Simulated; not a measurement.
Run report: WSe₂, single-point calculation

WSe₂ (R3m, 9 atoms in the cell), computed with DFT, PBE, plane waves, PAW, Ueff = 8 eV on W d, no spin polarisation.

The structure derives from a Materials Project entry. Figures and captions count atoms from 1; the log counts them from 0 in places.

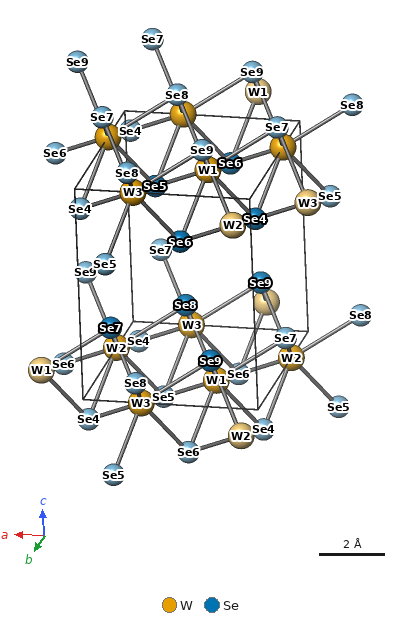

**Figure 1.** The input geometry (ball-and-stick view of the cell of the calculation, seen at an oblique angle; neighbours outside the cell are drawn fainter; atoms are numbered from 1 in the order of the input). Near neighbours in the crystal (not all of them lie inside the picture): W has 6 Se at 2.55 Å; Se has 3 W at 2.55 Å.

Summary:

| quantity | value |
| --- | --- |
| outcome | converged |
| space group (tolerance 0.01 Å) | R3m (160) |
| electrons treated | 138 |
| free energy | −63974.5106 eV |
| Fermi energy | 9.738 eV |
| gap on the k-point mesh | 0.85 eV |
| pressure | 3.75 GPa |
| largest force (length of the vector) | 0.116 eV/Å |
| hardware | 2 threads of AMD EPYC (Zen 3), 32 GiB of memory available, shared host |
| wall time | 92 s (CPU time 3.1 min) |
| peak memory | 1.7 GiB |

Remarks:

Settings chosen away from the usual ones: scf.lower_state_search set to off; hamiltonian.hubbard set to {"sites": [{"species": "W", "l": "d", "u_eff": 8.0}], "double_counting": "amf"}; crystal.symmetry set to {"detect": false}. Spin–orbit coupling is left out, which matters for W.

Input:
```yaml
crystal:
  lattice:
    - [4.9813458299, -2.8759813558, 0.0]
    - [0.0, -5.7519627116, 0.0]
    - [1.66044861, -0.9586604519, -7.6055402624]
  atoms:
    - { symbol: W, position: [0.333445619, 0.6666666667, 0.999663143] }
    - { symbol: W, position: [0.0001122857, 0.3333333333, 0.999663143] }
    - { symbol: W, position: [0.6667789523, 0.0, 0.999663143] }
    - { symbol: Se, position: [0.0736559778, 0.6666666667, 0.7790320667] }
    - { symbol: Se, position: [0.7403226444, 0.3333333333, 0.7790320667] }
    - { symbol: Se, position: [0.4069893111, 1.0, 0.7790320667] }
    - { symbol: Se, position: [0.9265654032, 0.6666666667, 0.2203037904] }
    - { symbol: Se, position: [0.5932320699, 0.3333333333, 0.2203037904] }
    - { symbol: Se, position: [0.2598987365, 0.0, 0.2203037904] }
  symmetry: { detect: false }
basis:
  ecutwfc: 420
kpoints:
  mp_grid: { grid: [6, 6, 4] }
hamiltonian:
  xc: pbe
  hubbard: { sites: [{ species: W, l: d, u_eff: 8.0 }], double_counting: amf }
scf:
  occupations: { method: gaussian, width: 0.02 }
  lower_state_search: "off"
output:
  forces: true
  eigenvalues: true
  stress: true
```

Launched with:
```bash
dft run input.yaml --threads 2 --pin off --max-ram 5120MiB --backend cpu --events-out ev --progress --plain --runs-dir out
```

The program's output:
```
W: projections on atomic orbitals take those of the free atom [Kr 4d10 4f14] 5s2 5p6 5d4 6s2, of charge +0.00 (hamiltonian.pseudopotentials.projection_atoms); the dataset's partial waves leave at most 6.5e-5 of an orbital's norm unspanned inside its sphere
Se: projections on atomic orbitals take those of the free atom [Ar] 3d10 4s2 4p4, of charge +0.00 (hamiltonian.pseudopotentials.projection_atoms); the dataset's partial waves leave at most 2.3e-6 of an orbital's norm unspanned inside its sphere
Engine: dft, x86_64-unknown-linux-gnu
Pseudopotentials: kind: paw
Pseudopotential: W, paw, valence charge 14, recommended cutoff 420 eV (normal), W.paw
Pseudopotential: Se, paw, valence charge 16, recommended cutoff 420 eV (normal), Se.paw
Functional definition: PBE
  parameter kappa = 0.804
  parameter beta = 0.06672455060314922
  exchange = pbe_x(kappa = kappa, mu = beta*pi^2/3)
  correlation = pbe_c(beta = beta)
Crystal: 9 atoms, lattice volume = 217.918 Å³
Basis set: ecut = 420 eV, 4275 PW (Γ), exchange–correlation on 80×80×108 points (8 copies of the dense FFT grid, shifted against one another)
Bands: 83, of which v1, the nominal top of the filled ones, is band 69 counted from 1 (68 counted from 0)
Symmetry: 1 space group operations
k-points: 76 of 144 (time reversal used)
Non-local potential: W, projectors of the file, l = 0: 3, l = 1: 2, l = 2: 2, l = 3: 1
Non-local potential: Se, projectors of the file, l = 0: 2, l = 1: 2, l = 2: 3, l = 3: 1
PAW form: soft (Blöchl's): semilocal exchange-correlation on the pseudo side does not see the compensation charge
PAW one-centre angular grid: W, 590 points (default); XC on 64 Gauss nodes
PAW one-centre angular grid: Se, 590 points (default); XC on 64 Gauss nodes
Initial density: superposition of atomic densities (chi_scale 0.1, normalization cell, long waves of neutral atoms under a Hubbard term (reshape's long-wave potential 0.07 eV rms, cloud 2.82 Å wide))
Initial wavefunctions: pseudopotential atomic-orbital guess
Functional: x = pbe(κ = 0.804, μ = 0.2195149727645171), c = pbe(β = 0.06672455060314922)
SCF iter   1: F=—  HF=-63975.207721 eV  |F-HF|=—  |Δ(HF+E_count)|=         —  Δρ=3.09e-2  dr2=6.68e0  ethr=3.10e-3  ⟨swp⟩=6.3  Hψ=23165  notcnv=0  defer=37
preconditioner: auto → Resta (q_TF=auto, 2.528 Å⁻¹)  ε∞=5.6  [insulator: Δε(μ)=1.248 eV  Ē_g=8.590 eV  σ=0.020 eV  W_gap=1.00  n_scr=56 (ndim 8)  ℏωp=18.5 eV  f_vac=0.187  D(μ)=0.00/eV (n_scr^D=0)  ε∞_Penn≈5.6]
SCF iter   2: F=—  HF=-63974.384322 eV  |F-HF|=—  |Δ(HF+E_count)|=   8.23e-1  Δρ=1.97e-2  dr2=1.10e0  ethr=3.10e-3  ⟨swp⟩=2.0  Hψ=8345  notcnv=0  defer=515
SCF iter   3: F=—  HF=-63974.260002 eV  |F-HF|=—  |Δ(HF+E_count)|=   1.24e-1  Δρ=8.44e-3  dr2=4.06e-1  ethr=7.94e-4  ⟨swp⟩=2.0  Hψ=8002  notcnv=0  defer=516
SCF iter   4: F=—  HF=-63974.268462 eV  |F-HF|=—  |Δ(HF+E_count)|=   8.46e-3  Δρ=4.02e-3  dr2=3.96e-2  ethr=2.94e-4  ⟨swp⟩=2.2  Hψ=8648  notcnv=0  defer=529
SCF iter   5: F=—  HF=-63974.331319 eV  |F-HF|=—  |Δ(HF+E_count)|=   6.29e-2  Δρ=2.52e-3  dr2=9.84e-3  ethr=2.87e-5  ⟨swp⟩=2.2  Hψ=11362  notcnv=0  defer=529
SCF iter   6: F=—  HF=-63974.374282 eV  |F-HF|=—  |Δ(HF+E_count)|=   4.30e-2  Δρ=2.02e-3  dr2=6.84e-3  ethr=7.13e-6  ⟨swp⟩=2.9  Hψ=12624  notcnv=0  defer=529
SCF iter   7: F=—  HF=-63974.429374 eV  |F-HF|=—  |Δ(HF+E_count)|=   5.51e-2  Δρ=2.47e-3  dr2=9.01e-3  ethr=4.95e-6  ⟨swp⟩=3.1  Hψ=13859  notcnv=0  defer=523
SCF iter   8: F=—  HF=-63974.466298 eV  |F-HF|=—  |Δ(HF+E_count)|=   3.69e-2  Δρ=2.08e-3  dr2=8.31e-3  ethr=4.95e-6  ⟨swp⟩=2.2  Hψ=12216  notcnv=0  defer=518
SCF iter   9: F=—  HF=-63974.493291 eV  |F-HF|=—  |Δ(HF+E_count)|=   2.70e-2  Δρ=1.69e-3  dr2=5.49e-3  ethr=4.95e-6  ⟨swp⟩=2.4  Hψ=11681  notcnv=0  defer=512
SCF iter  10: F=—  HF=-63974.509262 eV  |F-HF|=—  |Δ(HF+E_count)|=   1.60e-2  Δρ=6.85e-4  dr2=1.27e-3  ethr=3.98e-6  ⟨swp⟩=3.1  Hψ=13593  notcnv=0  defer=517
SCF iter  11: F=—  HF=-63974.347927 eV  |F-HF|=—  |Δ(HF+E_count)|=   1.61e-1  Δρ=4.63e-3  dr2=2.41e-2  ethr=9.23e-7  ⟨swp⟩=3.8  Hψ=17307  notcnv=0  defer=509  recentre
SCF iter  12: F=—  HF=-63974.422944 eV  |F-HF|=—  |Δ(HF+E_count)|=   7.50e-2  Δρ=2.29e-3  dr2=6.98e-3  ethr=9.23e-7  ⟨swp⟩=4.3  Hψ=19812  notcnv=0  defer=516
SCF iter  13: F=—  HF=-63974.474528 eV  |F-HF|=—  |Δ(HF+E_count)|=   5.16e-2  Δρ=1.66e-3  dr2=3.51e-3  ethr=9.23e-7  ⟨swp⟩=3.0  Hψ=14620  notcnv=0  defer=514
SCF iter  14: F=—  HF=-63974.506472 eV  |F-HF|=—  |Δ(HF+E_count)|=   3.19e-2  Δρ=6.23e-4  dr2=4.97e-4  ethr=9.23e-7  ⟨swp⟩=3.1  Hψ=13224  notcnv=0  defer=514
SCF iter  15: F=—  HF=-63974.510346 eV  |F-HF|=—  |Δ(HF+E_count)|=   3.87e-3  Δρ=8.21e-5  dr2=1.12e-5  ethr=3.60e-7  ⟨swp⟩=2.9  Hψ=13155  notcnv=0  defer=520
SCF iter  16: F=—  HF=-63974.510549 eV  |F-HF|=—  |Δ(HF+E_count)|=   2.03e-4  Δρ=2.43e-5  dr2=1.96e-6  ethr=8.13e-9  ⟨swp⟩=3.0  Hψ=12557  notcnv=0  defer=511
SCF iter  17: F=—  HF=-63974.510553 eV  |F-HF|=—  |Δ(HF+E_count)|=   4.77e-6  Δρ=8.82e-6  dr2=4.44e-7  ethr=1.42e-9  ⟨swp⟩=2.5  Hψ=7890  notcnv=0  defer=511
SCF iter  18: F=—  HF=-63974.510554 eV  |F-HF|=—  |Δ(HF+E_count)|=   1.03e-7  Δρ=4.56e-6  dr2=1.00e-7  ethr=3.22e-10  ⟨swp⟩=2.0  Hψ=10943  notcnv=0  defer=511
SCF iter  19: F=-63974.510554 eV  HF=-63974.510553 eV  |F-HF|=4.43e-8  |Δ(HF+E_count)|=   4.09e-8  Δρ=4.13e-6  dr2=3.57e-8  ethr=7.25e-11  ⟨swp⟩=12.4  Hψ=28857  notcnv=0
SCF 1 converged in 19 iterations: F = -63974.510554 eV  dr2 = 3.57e-8
  greatest PAW one-centre occupation: 1.000 electrons in one spin orbital (limit 2), on the Se atom at site 7 (counted from 0), in its partial waves of l = 2
```

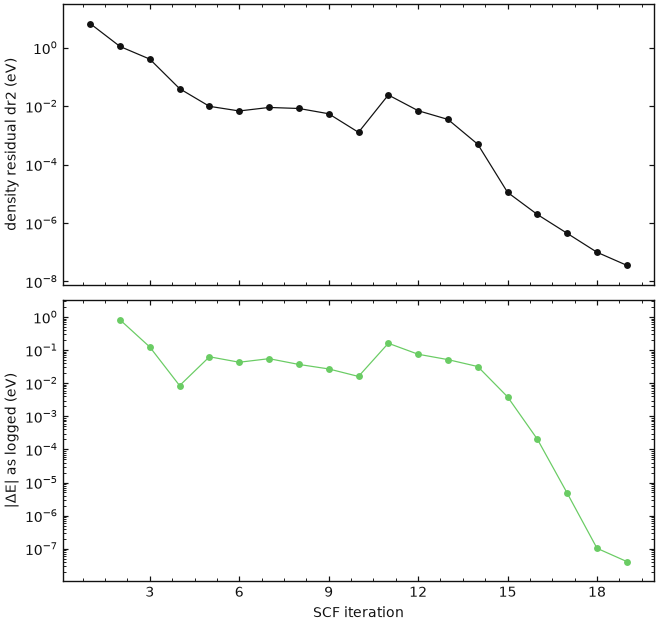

**Figure 2.** Convergence of the self-consistent field: density residual dr2 and size of the energy change against the SCF iteration. The residual comes down, with one marked jump up, by a factor of about 20, at step 11.

```
SCF converged after 19 iterations
Free energy (F): -63974.510554 eV
Harris-Foulkes:  -63974.510553 eV  (|F-HF|=4.43e-8)
Internal energy: -63974.510554 eV  (E = F + TS)
E sigma→0 (E₀):  -63974.510554 eV
Fermi energy:    9.738216 eV
--- Per-component energies (eV) ---
  E_band       = -2916.312436
  E_kinetic    = 2067.512484
  E_local      = -22756.357800  (includes V_loc(G=0)·N_el)
  E_nonlocal   = -3569.441982
  E_hartree    = 10859.503450
  E_xc         = -1428.141177
  E_vxc        = -1308.189727  (∫ρ·V_xc dr)
  E_hubbard    = -3.243493  (on-site DFT+U / exact-exchange correction)
  E_vhub       = -6.487830  (the Hubbard potential's part of the band-sum identity)
  E_paw        = -37155.993327  (= ΣΔE_a)
  E_vpaw       = 937.633054  (= ΣTr[D̂ρ^β])
  E_aug_tail   = -0.003715  (compensation charges beyond the density's cutoff)
  E_ewald      = -11988.344994
  E_smearing   = -0.000000  (= −TS)
  E_closure    = -0.000000  (closes the sum)
  Σ components = -63974.510554   (vs F -63974.510554, Δ=0.00e0)
DFT+U double counting: amf (around mean field; hamiltonian.hubbard.double_counting)
--- Forces (eV/Å), atoms counted from 1 ---
  atom   1  W     -0.00006893    -0.00000216    -0.00013166
  atom   2  W      0.00003173    -0.00005441    -0.00013229
  atom   3  W      0.00002406     0.00006420    -0.00013211
  atom   4  Se     0.00001146    -0.00000708    -0.11609760
  atom   5  Se    -0.00000503    -0.00000676    -0.11602620
  atom   6  Se     0.00000407     0.00000769    -0.11606470
  atom   7  Se     0.00000956    -0.00000612     0.11622996
  atom   8  Se    -0.00000685    -0.00000535     0.11615881
  atom   9  Se     0.00000228     0.00000852     0.11619739
  max |Σ_I F_I| component: 2.35e-6 eV/Å
--- Stress (GPa, compression-positive) ---
        6.040818      -0.000003       0.000017
       -0.000003       6.040813      -0.000010
        0.000017      -0.000010      -0.826751
  P = ⅓ Tr σ = 3.7516 GPa (37.516 kbar)
--- Band table (eV; the first three rows and the last of 76) ---
  k-point 0: bands = ["-64.3526", "-64.3376", "-64.3376", "-37.6271", "-37.6271", "-37.6265", "-37.6265", "-37.6253", "-37.6253", "-37.6246", "-37.6246", "-37.6243", "-37.6243", "-37.6241", "-37.6241", "-37.5897", "-37.5897", "-37.5888", "-37.5888", "-37.5877", "-37.5877", "-37.5877", "-37.5877", "-37.5876", "-37.5876", "-37.5867", "-37.5867", "-37.5723", "-37.5694", "-37.5694", "-37.5694", "-37.5672", "-37.5671", "-28.9019", "-28.9018", "-28.8794", "-28.8794", "-28.7478", "-28.7478", "-28.1333", "-28.0824", "-28.0824", "-4.9048", "-3.5855", "-2.6235", "-2.6235", "-2.4748", "-2.4747", "2.5585", "4.2088", "4.2088", "4.6713", "4.6713", "5.5334", "5.5334", "6.1801", "6.1801", "6.6362", "6.6362", "7.5874", "7.5874", "7.7864", "7.7864", "7.8565", "8.0866", "8.8186", "8.8186", "9.3109", "9.3109", "10.1655", "10.1655", "12.8178", "12.8178", "12.8581", "12.8581", "13.0404", "13.0404", "13.5011", "13.5011", "13.9636", "14.8488", "14.8488", "15.4786"]
  k-point 1: bands = ["-64.3527", "-64.3376", "-64.3376", "-37.6271", "-37.6271", "-37.6265", "-37.6265", "-37.6253", "-37.6253", "-37.6246", "-37.6246", "-37.6243", "-37.6243", "-37.6241", "-37.6241", "-37.5897", "-37.5897", "-37.5888", "-37.5888", "-37.5877", "-37.5877", "-37.5877", "-37.5877", "-37.5876", "-37.5876", "-37.5867", "-37.5867", "-37.5723", "-37.5694", "-37.5694", "-37.5694", "-37.5672", "-37.5671", "-28.9019", "-28.9018", "-28.8794", "-28.8794", "-28.7478", "-28.7478", "-28.1334", "-28.0824", "-28.0824", "-4.8920", "-3.6086", "-2.6235", "-2.6235", "-2.4748", "-2.4747", "2.6296", "4.2088", "4.2088", "4.6713", "4.6713", "5.5333", "5.5333", "6.1802", "6.1802", "6.6362", "6.6362", "7.5207", "7.5874", "7.5874", "7.7855", "7.7855", "8.2500", "8.8203", "8.8203", "9.3109", "9.3109", "10.1655", "10.1655", "12.8175", "12.8175", "12.8640", "12.8640", "13.0323", "13.0323", "13.5022", "13.5022", "14.3258", "14.8427", "14.8427", "15.4947"]
  k-point 2: bands = ["-64.3529", "-64.3376", "-64.3376", "-37.6271", "-37.6271", "-37.6265", "-37.6265", "-37.6253", "-37.6253", "-37.6246", "-37.6246", "-37.6243", "-37.6243", "-37.6241", "-37.6241", "-37.5897", "-37.5897", "-37.5888", "-37.5888", "-37.5877", "-37.5877", "-37.5877", "-37.5877", "-37.5876", "-37.5876", "-37.5866", "-37.5866", "-37.5723", "-37.5694", "-37.5694", "-37.5694", "-37.5672", "-37.5671", "-28.9019", "-28.9018", "-28.8793", "-28.8793", "-28.7478", "-28.7478", "-28.1334", "-28.0824", "-28.0824", "-4.8789", "-3.6318", "-2.6235", "-2.6235", "-2.4748", "-2.4747", "2.7035", "4.2088", "4.2088", "4.6713", "4.6713", "5.5333", "5.5333", "6.1802", "6.1802", "6.6362", "6.6362", "7.2906", "7.5874", "7.5874", "7.7846", "7.7846", "8.3112", "8.8220", "8.8220", "9.3109", "9.3109", "10.1655", "10.1655", "12.8171", "12.8171", "12.8703", "12.8703", "13.0237", "13.0237", "13.5032", "13.5032", "14.7226", "14.8368", "14.8368", "15.5113"]
  k-point 75: bands = ["-64.3414", "-64.3414", "-64.3360", "-37.6272", "-37.6267", "-37.6267", "-37.6267", "-37.6265", "-37.6265", "-37.6248", "-37.6248", "-37.6244", "-37.6243", "-37.6230", "-37.6226", "-37.5891", "-37.5886", "-37.5885", "-37.5885", "-37.5885", "-37.5881", "-37.5881", "-37.5879", "-37.5879", "-37.5870", "-37.5870", "-37.5870", "-37.5707", "-37.5707", "-37.5697", "-37.5681", "-37.5681", "-37.5674", "-28.9568", "-28.8720", "-28.8720", "-28.7971", "-28.7876", "-28.7876", "-28.1049", "-28.1049", "-28.0880", "-3.8084", "-3.8083", "-3.0565", "-3.0565", "-2.9286", "-2.6436", "3.4942", "4.2201", "4.2201", "4.8469", "5.3304", "5.3781", "5.3781", "6.2606", "6.2606", "6.8118", "6.8119", "7.0593", "7.2853", "7.2853", "7.6796", "7.9487", "8.4868", "8.4868", "8.6732", "8.6732", "8.8779", "11.5518", "11.5518", "11.7253", "12.2216", "12.2217", "12.5621", "12.5633", "12.5633", "13.5095", "14.1424", "14.1424", "14.2622", "14.3916", "16.5443"]
Occupation matrices written to [file]
```

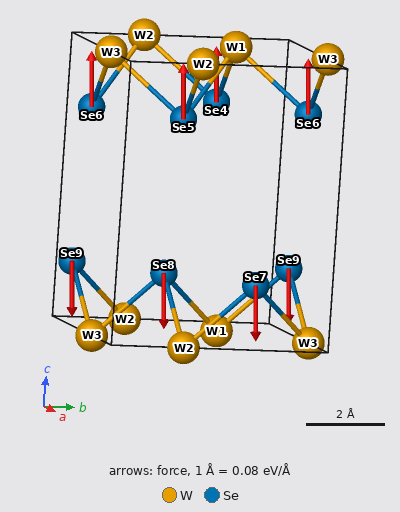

**Figure 3.** Forces on the atoms as red arrows (ball-and-stick view of the cell of the calculation, seen slightly off an axis; atoms are numbered from 1 in the order of the input). The largest act on all 6 Se atoms (0.12 eV/Å). The geometry is not a stationary point of this energy.
